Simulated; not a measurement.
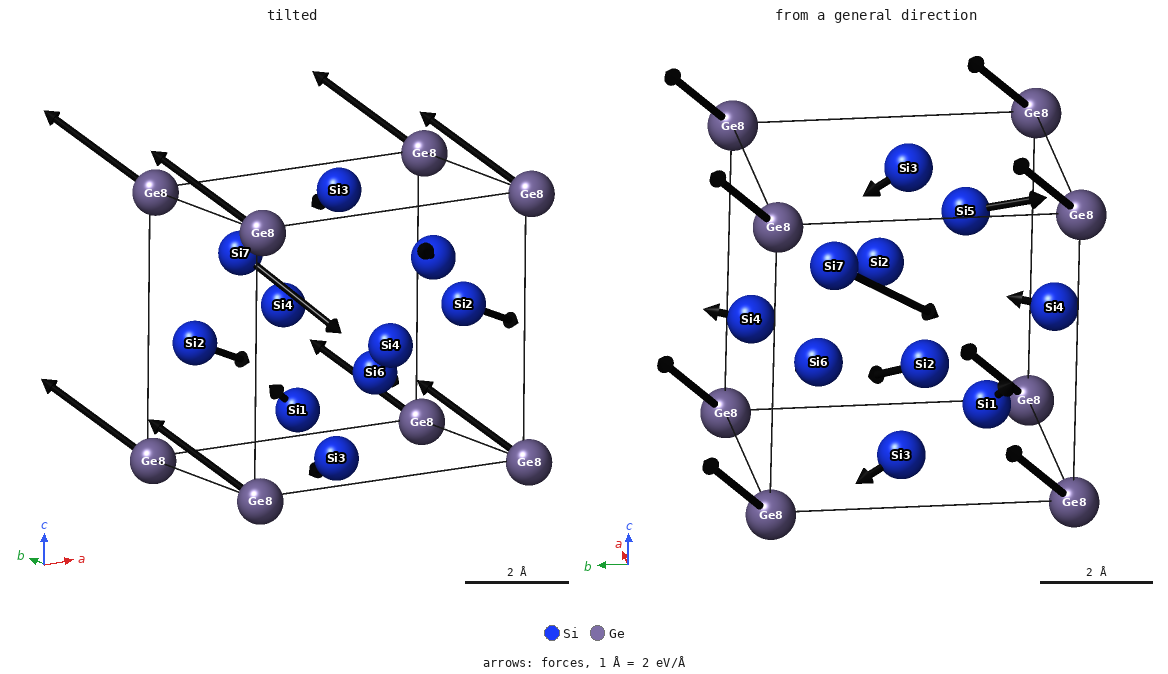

This spheres-only model is shown slightly off an axis and from a general direction. The simulation cell is drawn as a box. The arrows are the computed forces on the atoms.

System: Si₇Ge. Calculation details: DFT PBEsol, scalar-relativistic, plane waves, PAW; 420 eV cutoff, a 6×6×6 grid in reciprocal space, Gaussian smearing of 0.03 eV, no spin polarisation.

> Are the atoms in equilibrium?

No. The atoms still feel forces of up to about 4.8 eV/Å, far above a usual threshold of 0.01 to 0.03 eV/Å.

Starting structure: a structure listed in the Materials Project. The cell was then strained or its atoms displaced on purpose. The program was used for an electronic-structure calculation on it.

Run time: the PBEsol single point behind this (8 atoms in its input) took 37 s of wall time on 2 threads of Arm Neoverse V2, with a peak memory of 0.66 GiB. The host was shared, so the time is rough. The program was a development build.
